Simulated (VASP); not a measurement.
## CSO: band edges, masses and strain

Wanted: where the band edges of CSO lie, how heavy the carriers are and how strain moves the gap. The start is a computed cell from the Materials Project.

Calculated with VASP 6.6.1; PBEsol; plane waves and PAW (C, S, O), in the first sound run; inputs show where later runs differ.

## Step 1: Set-up

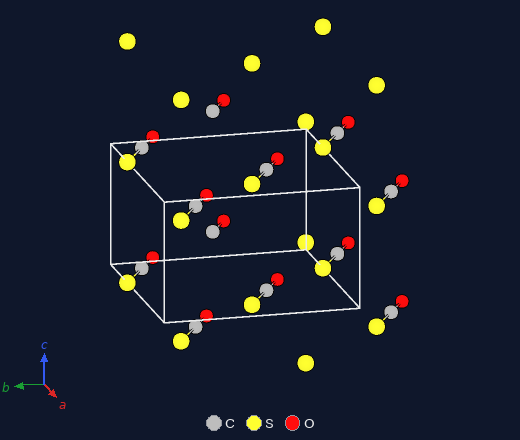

The cell as given, from a free direction (carbon light grey, sulfur yellow, oxygen red). 2×1×2 cells are drawn. This picture shows the conventional cell, with its axes. Bonds to atoms that aren't drawn are left out. Some periodic images of atoms are drawn too.

Structure file:

```cif
data_structure
_symmetry_space_group_name_H-M 'Cm'
_symmetry_Int_Tables_number 8
_cell_length_a 5.2014
_cell_length_b 7.2557
_cell_length_c 4.2450
_cell_angle_alpha 90.000
_cell_angle_beta 102.669
_cell_angle_gamma 90.000
_cell_volume 156.31
loop_
_atom_site_label
_atom_site_type_symbol
_atom_site_symmetry_multiplicity
_atom_site_Wyckoff_symbol
_atom_site_fract_x
_atom_site_fract_y
_atom_site_fract_z
_atom_site_occupancy
C1 C 2 a 0.58039 0.00000 0.24834 1
S1 S 2 a 0.31168 0.00000 0.99850 1
O1 O 2 a 0.78374 0.00000 0.43643 1
```

## Step 2: Relaxation of the atoms

The cell is kept as given; the atoms are relaxed first, so that no residual force shifts the band edges.

INCAR

```
SYSTEM = CSO
PREC = Accurate
ENCUT = 520
EDIFF = 1E-06
NELM = 100
ISMEAR = 0
SIGMA = 0.02
LREAL = .FALSE.
ALGO = Normal
GGA = PS
NBANDS = 14
LORBIT = 11
LWAVE = .FALSE.
LCHARG = .FALSE.
KPAR = 4
IBRION = 2
NSW = 40
ISIF = 2
EDIFFG = -0.005
```

POSCAR

```
CSO
1.0
    2.6007160000     -3.6278610000      0.0000000000
    2.6007160000      3.6278610000      0.0000000000
   -0.9309900000      0.0000000000      4.1416230000
C S O
1 1 1
Direct
    0.5803870000      0.5803870000      0.2483450000
    0.3116820000      0.3116820000      0.9985050000
    0.7837420000      0.7837420000      0.4364290000
```

KPOINTS

```
Automatic mesh
0
Gamma
8 8 8
0 0 0
```

The projector-augmented-wave data sets are C, S and O (PBE family, release 64).

The run is started by

```sh
$ mpirun -np 4 vasp_std
```

Log:

```text
[banner, memory and clock lines left out]
running    4 mpi-ranks, on    1 nodes
 distrk:  each k-point on    1 cores,    4 groups
 distr:  one band on    1 cores,    1 groups

 POSCAR found type information on POSCAR C S O
 POSCAR found :  3 types and       3 ions
|                                                                             |
|               ----> ADVICE to this user running VASP <----                  |
|                                                                             |
|     You enforced a specific xc type in the INCAR file but a different       |
|     [... a line on the potential file left out ...]
|     I HOPE YOU KNOW WHAT YOU ARE DOING!                                     |
|                                                                             |

 LDA part: xc-table for (Slater+PW92), standard interpolation
 POSCAR, INCAR and KPOINTS ok, starting setup
 FFT: planning ... GRIDC
 FFT: planning ... GRID_SOFT
 FFT: planning ... GRID
 WAVECAR not read
 entering main loop
       N       E                     dE             d eps       ncg     rms          rms(c)
DAV:   1     0.861330628980E+02    0.86133E+02   -0.70702E+03  4200   0.949E+02
DAV:   2    -0.142610473817E+02   -0.10039E+03   -0.94274E+02  5956   0.203E+02
DAV:   3    -0.216826037194E+02   -0.74216E+01   -0.73727E+01  5082   0.614E+01
DAV:   4    -0.217663447835E+02   -0.83741E-01   -0.83712E-01  5082   0.781E+00
DAV:   5    -0.217678236786E+02   -0.14789E-02   -0.14789E-02  5214   0.987E-01    0.161E+01
DAV:   6    -0.207457454869E+02    0.10221E+01   -0.24394E+00  4458   0.166E+01    0.807E+00
DAV:   7    -0.205960657462E+02    0.14968E+00   -0.33202E-01  5082   0.702E+00    0.524E+00
DAV:   8    -0.205752147435E+02    0.20851E-01   -0.20216E-01  4920   0.293E+00    0.828E-01
DAV:   9    -0.205703854093E+02    0.48293E-02   -0.11483E-02  5298   0.111E+00    0.450E-01
DAV:  10    -0.205705465374E+02   -0.16113E-03   -0.50586E-03  4974   0.473E-01    0.155E-01
DAV:  11    -0.205705085413E+02    0.37996E-04   -0.20453E-04  5040   0.129E-01    0.322E-02
DAV:  12    -0.205705686133E+02   -0.60072E-04   -0.40368E-05  4830   0.524E-02    0.105E-02
DAV:  13    -0.205705799673E+02   -0.11354E-04   -0.10124E-05  5130   0.224E-02    0.416E-03
DAV:  14    -0.205705802803E+02   -0.31301E-06   -0.23268E-07  4020   0.495E-03
   1 F= -.20570580E+02 E0= -.20570580E+02  d E =-.205706E+02
 curvature:   0.00 expect dE= 0.000E+00 dE for cont linesearch  0.000E+00
 trial: gam= 0.00000 g(F)=  0.458E-02 g(S)=  0.000E+00 ort = 0.000E+00 (trialstep = 0.100E+01)
 search vector abs. value=  0.458E-02
 bond charge predicted
       N       E                     dE             d eps       ncg     rms          rms(c)
DAV:   1    -0.205600732775E+02    0.10507E-01   -0.99480E-01  4200   0.836E+00    0.387E-01
DAV:   2    -0.205610400287E+02   -0.96675E-03   -0.25945E-02  4914   0.128E+00    0.190E-01
DAV:   3    -0.205605106537E+02    0.52938E-03   -0.77800E-04  5382   0.265E-01    0.854E-02
DAV:   4    -0.205604483646E+02    0.62289E-04   -0.28291E-04  4842   0.151E-01    0.284E-02
DAV:   5    -0.205604484859E+02   -0.12130E-06   -0.88266E-06  4824   0.246E-02
   2 F= -.20560448E+02 E0= -.20560448E+02  d E =0.101318E-01
[... from here on, the cycles between the ionic steps are left out ...]
   3 F= -.20570948E+02 E0= -.20570948E+02  d E =-.367279E-03
   4 F= -.20569760E+02 E0= -.20569760E+02  d E =0.118771E-02
   5 F= -.20571091E+02 E0= -.20571091E+02  d E =-.143609E-03
   6 F= -.20571091E+02 E0= -.20571091E+02  d E =-.143611E-03
   7 F= -.20571095E+02 E0= -.20571095E+02  d E =-.397392E-05
   8 F= -.20571098E+02 E0= -.20571098E+02  d E =-.636212E-05
   9 F= -.20571098E+02 E0= -.20571098E+02  d E =-.639859E-06
  10 F= -.20571100E+02 E0= -.20571100E+02  d E =-.252463E-05
  11 F= -.20571103E+02 E0= -.20571103E+02  d E =-.506886E-05
  12 F= -.20571102E+02 E0= -.20571102E+02  d E =-.490075E-05
  13 F= -.20571103E+02 E0= -.20571103E+02  d E =-.569669E-05
  14 F= -.20571104E+02 E0= -.20571104E+02  d E =-.985606E-06
  15 F= -.20571107E+02 E0= -.20571107E+02  d E =-.353907E-05
  16 F= -.20571110E+02 E0= -.20571110E+02  d E =-.633064E-05
  17 F= -.20571106E+02 E0= -.20571106E+02  d E =-.280995E-05
  18 F= -.20571110E+02 E0= -.20571110E+02  d E =-.677207E-05
  19 F= -.20571112E+02 E0= -.20571112E+02  d E =-.205657E-05
  20 F= -.20571118E+02 E0= -.20571118E+02  d E =-.840723E-05
  21 F= -.20571130E+02 E0= -.20571130E+02  d E =-.201496E-04
  22 F= -.20571149E+02 E0= -.20571149E+02  d E =-.394060E-04
  23 F= -.20571173E+02 E0= -.20571173E+02  d E =-.627248E-04
  24 F= -.20571178E+02 E0= -.20571178E+02  d E =-.489703E-05
  25 F= -.20571185E+02 E0= -.20571185E+02  d E =-.126339E-04
  26 F= -.20571185E+02 E0= -.20571185E+02  d E =-.126546E-04
  27 F= -.20571185E+02 E0= -.20571185E+02  d E =-.126588E-04
  28 F= -.20571188E+02 E0= -.20571188E+02  d E =-.218593E-05
  29 F= -.20571191E+02 E0= -.20571191E+02  d E =-.556566E-05
  30 F= -.20571190E+02 E0= -.20571190E+02  d E =-.455571E-05
  31 F= -.20571192E+02 E0= -.20571192E+02  d E =-.621757E-05
  32 F= -.20571194E+02 E0= -.20571194E+02  d E =-.250665E-05
  33 F= -.20571194E+02 E0= -.20571194E+02  d E =-.275613E-05
  34 F= -.20571198E+02 E0= -.20571198E+02  d E =-.322793E-05
  35 F= -.20571201E+02 E0= -.20571201E+02  d E =-.668362E-05
  36 F= -.20571203E+02 E0= -.20571203E+02  d E =-.154019E-05
  37 F= -.20571203E+02 E0= -.20571203E+02  d E =-.152202E-05
  38 F= -.20571205E+02 E0= -.20571205E+02  d E =-.229483E-05
 trial-energy change:   -0.000002  1 .order   -0.000002   -0.000004   -0.000001
 step:   0.3029(harm=  0.3029)  dis= 0.00043  next Energy=   -20.571205 (dE=-0.271E-05)
 bond charge predicted
       N       E                     dE             d eps       ncg     rms          rms(c)
DAV:   1    -0.205712048477E+02    0.14297E-06   -0.18651E-04  4200   0.113E-01    0.581E-03
DAV:   2    -0.205712050426E+02   -0.19491E-06   -0.33813E-06  4896   0.156E-02
  39 F= -.20571205E+02 E0= -.20571205E+02  d E =-.247835E-05
 curvature:  -0.88 expect dE=-0.945E-06 dE for cont linesearch -0.321E-07
 trial: gam= 0.00000 g(F)=  0.107E-05 g(S)=  0.000E+00 ort =-0.194E-05 (trialstep = 0.218E+00)
 search vector abs. value=  0.107E-05
 reached required accuracy - stopping structural energy minimisation
```

It took 2.3 min on 4 MPI ranks of Intel Xeon 6975P-C (Granite Rapids), shared host; peak memory 1.3 GiB; 9.3 min of CPU time.

Lines that name or quote the potential files are left out of all logs, and their timing lines are given in words.

OUTCAR, selected parts (step 2):

```text
ion  position               nearest neighbor table
   1  0.580  0.580  0.248-   3 1.18   2 1.56
   2  0.312  0.312  0.999-   1 1.56
   3  0.784  0.784  0.436-   1 1.18

  LATTYP: Found a base centered monoclinic cell.
 ALAT       =     5.2014320000
 B/A-ratio  =     1.3949470069
 C/A-ratio  =     0.8161159368
 COS(beta)  =    -0.2193159575

 Subroutine GETGRP returns: Found  2 space group operations
 (whereof  2 operations were pure point group operations)

The static configuration has the point symmetry C_1h.

 Found    150 irreducible k-points:

   k-points           NKPTS =    150   k-points in BZ     NKDIM =    150   number of bands    NBANDS=     14

   dimension x,y,z NGX =    36 NGY =   36 NGZ =   32
   dimension x,y,z NGXF=    72 NGYF=   72 NGZF=   64

   ENCUT  =  520.0 eV  38.22 Ry    6.18 a.u.   8.30  8.30  7.89*2*pi/ulx,y,z

   NELECT =      16.0000    total number of electrons

 k-points in reciprocal lattice and weights: Automatic mesh
   0.00000000  0.00000000  0.00000000       0.002
   0.12500000  0.00000000  0.00000000       0.008
   0.25000000  0.00000000  0.00000000       0.008
   0.37500000 -0.00000000 -0.00000000       0.008
   0.50000000  0.00000000  0.00000000       0.004
   0.12500000  0.12500000  0.00000000       0.004
   0.25000000  0.12500000 -0.00000000       0.008
   0.37500000  0.12500000  0.00000000       0.008
   0.50000000  0.12500000  0.00000000       0.008
[...]
-0.37500000  0.37500000  0.50000000       0.004
   0.50000000  0.50000000  0.50000000       0.002

 average (electrostatic) potential at core
       1 -58.2142       2 -92.6027       3 -77.9838

 E-fermi :  -2.6848

 k-point     1 :       0.0000    0.0000    0.0000
  band No.  band energies     occupation
    ...
      4      -6.9970      2.00000
      5      -6.9262      2.00000
      6      -6.7417      2.00000
      7      -2.9750      2.00000
      8      -2.8604      2.00000
      9       2.1551      0.00000
     10       2.2041      0.00000
     11       2.8030      0.00000
     12       5.7134      0.00000
     13       8.4509      0.00000
    ...

 k-point     2 :       0.1250    0.0000    0.0000
  band No.  band energies     occupation
    ...
      4      -7.0237      2.00000
      5      -6.9462      2.00000
      6      -6.8097      2.00000
      7      -2.9677      2.00000
      8      -2.8968      2.00000
      9       2.1706      0.00000
     10       2.2514      0.00000
     11       3.0680      0.00000
     12       5.7316      0.00000
     13       8.2685      0.00000
    ...

 k-point     3 :       0.2500    0.0000    0.0000
  band No.  band energies     occupation
    ...
      4      -7.1520      2.00000
      5      -7.0057      2.00000
      6      -6.9138      2.00000
      7      -3.0485      2.00000
      8      -2.8804      2.00000
      9       2.2305      0.00000
     10       2.4068      0.00000
     11       3.7173      0.00000
     12       5.7718      0.00000
     13       7.7757      0.00000
    ...

  Total        0.0221408     -0.1129063     -0.0626610      0.0000000      0.0000000     -0.0238898
  in kB        0.4538989     -2.3146466     -1.2845870      0.0000000      0.0000000     -0.4897549
  external PRESSURE =      -1.0484449 kB  Pullay stress =       0.0000000 kB

  energy-cutoff  :      520.00
  volume of cell :       78.15
      direct lattice vectors                 reciprocal lattice vectors
     2.600716000 -3.627861000  0.000000000     0.192254748 -0.137822259  0.043216693
     2.600716000  3.627861000  0.000000000     0.192254748  0.137822259  0.043216693
    -0.930990000  0.000000000  4.141623000     0.000000000  0.000000000  0.241451238

 POSITION                                       TOTAL-FORCE (eV/Angst)
 -----------------------------------------------------------------------------------
      2.78733      0.00000      1.02882        -0.000716      0.000000      0.000569
      0.70357      0.00000      4.12591         0.003193      0.000000      0.001289
      3.65860      0.00000      1.81678        -0.002477      0.000000     -0.001858
 -----------------------------------------------------------------------------------
    total drift:                               -0.000080      0.000000     -0.000003

  FREE ENERGIE OF THE ION-ELECTRON SYSTEM (eV)
  ---------------------------------------------------
  free  energy   TOTEN  =       -20.5712050426 eV

  energy  without entropy=      -20.5712050426  energy(sigma->0) =      -20.57120504

 reached required accuracy - stopping structural energy minimisation

 total charge
# of ion       s       p       d       tot
------------------------------------------
    1        0.919   1.687   0.000   2.606
    2        1.356   2.396   0.000   3.751
    3        1.601   3.523   0.000   5.124
--------------------------------------------------
tot          3.876   7.606   0.000  11.482

[... 3 further parts left out ...]
```

CONTCAR:

```
CSO
   1.00000000000000
     2.6007159999999998   -3.6278609999999998    0.0000000000000000
     2.6007159999999998    3.6278609999999998    0.0000000000000000
    -0.9309900000000000    0.0000000000000000    4.1416230000000001
  C               S               O
     1     1     1
Direct
     0.5803402994693393    0.5803402994693393    0.2484106748348226
     0.3135718326073552    0.3135718326073552    0.9962053841589265
     0.7818988679233020    0.7818988679233020    0.4386629410062498
```

The gap is read on the k-mesh alone, so it is an upper bound where the band edges lie off the mesh. The PAW data sets were made with PBE, which is usual practice but a small mismatch for other functionals. The run keeps the 2 symmetry operations of its start, so it cannot find a distortion of lower symmetry.

Relaxation path (22 of 39):

| step | energy less that of the first step (eV) | largest force (eV/Å) |
| --- | --- | --- |
| 1 | 0.0000 | 0.2507 |
| 3 | -0.0004 | 0.1241 |
| 5 | -0.0005 | 0.0098 |
| 6 | -0.0005 | 0.0098 |
| 8 | -0.0005 | 0.0258 |
| 10 | -0.0005 | 0.0215 |
| 12 | -0.0005 | 0.0196 |
| 14 | -0.0005 | 0.0141 |
| 15 | -0.0005 | 0.0108 |
| 17 | -0.0005 | 0.0304 |
| 19 | -0.0005 | 0.0154 |
| 21 | -0.0006 | 0.0146 |
| 23 | -0.0006 | 0.0405 |
| 25 | -0.0006 | 0.0142 |
| 26 | -0.0006 | 0.0237 |
| 28 | -0.0006 | 0.0202 |
| 30 | -0.0006 | 0.0252 |
| 32 | -0.0006 | 0.0121 |
| 34 | -0.0006 | 0.0157 |
| 35 | -0.0006 | 0.0150 |
| 37 | -0.0006 | 0.0152 |
| 39 | -0.0006 | 0.0034 |

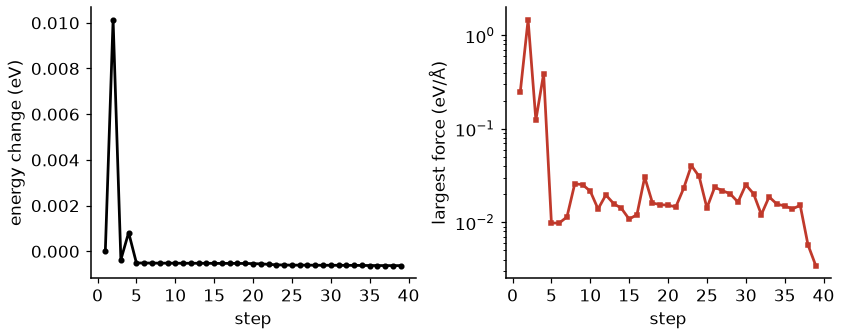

Energy and largest force along the relaxation.

The atoms that moved most (Å):

| atom | dx | dy | dz | length |
| --- | --- | --- | --- | --- |
| S2 | 0.012 | 0.000 | -0.010 | 0.015 |
| O3 | -0.012 | 0.000 | 0.009 | 0.015 |

The relaxed structure:

```cif
data_structure
_symmetry_space_group_name_H-M 'P 1'
_symmetry_Int_Tables_number 1
_cell_length_a 4.4638
_cell_length_b 4.4638
_cell_length_c 4.2450
_cell_angle_alpha 97.341
_cell_angle_beta 97.341
_cell_angle_gamma 108.729
_cell_volume 78.15
loop_
_atom_site_label
_atom_site_type_symbol
_atom_site_fract_x
_atom_site_fract_y
_atom_site_fract_z
_atom_site_occupancy
C1 C 0.58034 0.58034 0.24841 1
S2 S 0.31357 0.31357 0.99621 1
O3 O 0.78190 0.78190 0.43866 1
```

Numbers from this step:

| Item | Value |
| --- | --- |
| SCF cycles | 128 |
| electrons | 16 |
| bands | 14 |
| irreducible k-points | 150 |
| symmetry operations | 2 |
| free energy (TOTEN) | -20.57 eV |
| Fermi energy | -2.685 eV |
| pressure | -0.1048 GPa |
| metallic | no |
| valence top at k | 0.5, 0, 0 |
| conduction bottom at k | -0.125, -0.125, 0.125 |
| least direct gap at k | -0.125, 0, 0.125 |
| gap on the k-mesh | 4.914 eV |
| least direct gap on the k-mesh | 4.984 eV |

The relaxation ends 0.2 meV an atom lower, with a largest force of 0.0034 eV/Å.

[end of part 1 of 11]

[Lines on the potential files, build, host, timing and source positions are cut from VASP's logs without a mark.]

[Logs are printed without paths, hosts, clocks, repeated set-up lines and the standing remarks that a program may print on its own settings, such as how far it seeks lower states.]

[Hosts, paths, dates, database ids (printed as entryN), source tags and the programs' standing remarks are cut or masked in the printed files.]

[In band tables of VASP the shares of atoms and orbitals are scaled to a sum of 1 inside the atoms' spheres.]
